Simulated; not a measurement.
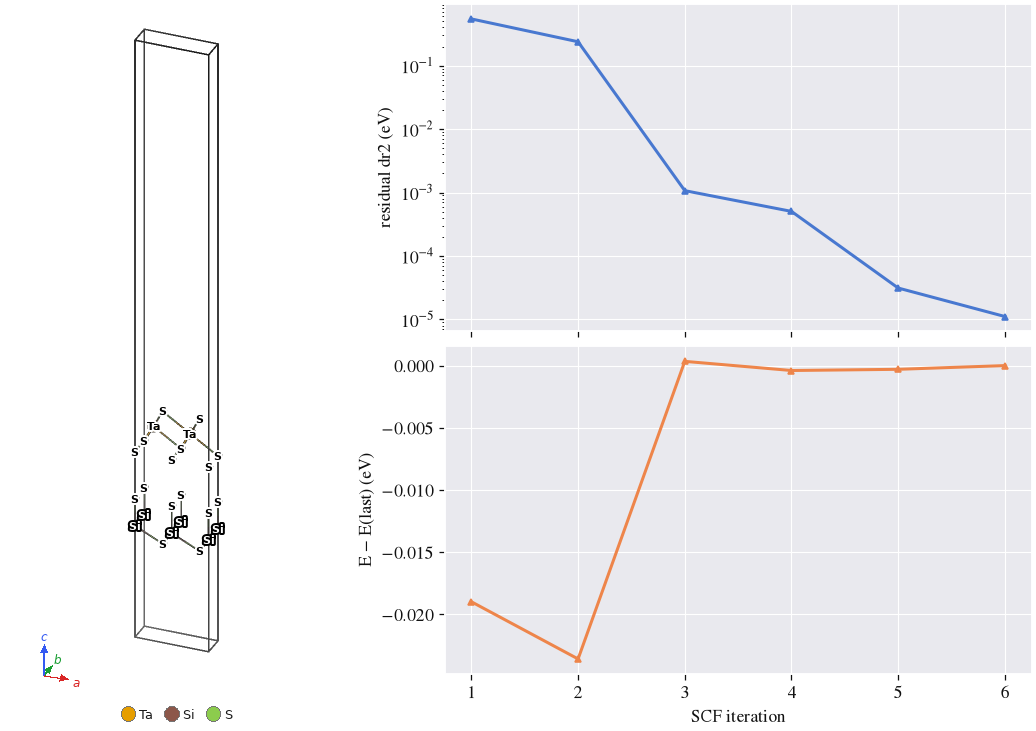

Beside the plot: the structure.

The plot shows the SCF iterations of a calculation: density residual dr2, Harris–Foulkes energy less its last value. The starting density is a sum of atomic densities corrected by a trained network.

System: TaSiS4 (12 atoms in the cell).
Method: DFT PBE+D3(BJ), scalar-relativistic, plane waves, PAW; cutoff 420 eV, 8×8×1 k-mesh, Gaussian smearing of 0.2 eV.

Q: Did the calculation converge?

A: It did not finish: the time limit cut it off after 6 iterations. The residual is still falling at the last step (down to 1.1 × 10⁻⁵). From the first spectrum the program read the system as a metal and chose the LDOS preconditioner.

Run time: the PBE+D3(BJ) single point behind this was stopped at its time limit after 1.9 min of wall time on one thread of Arm Neoverse N1. Shared host; development build.
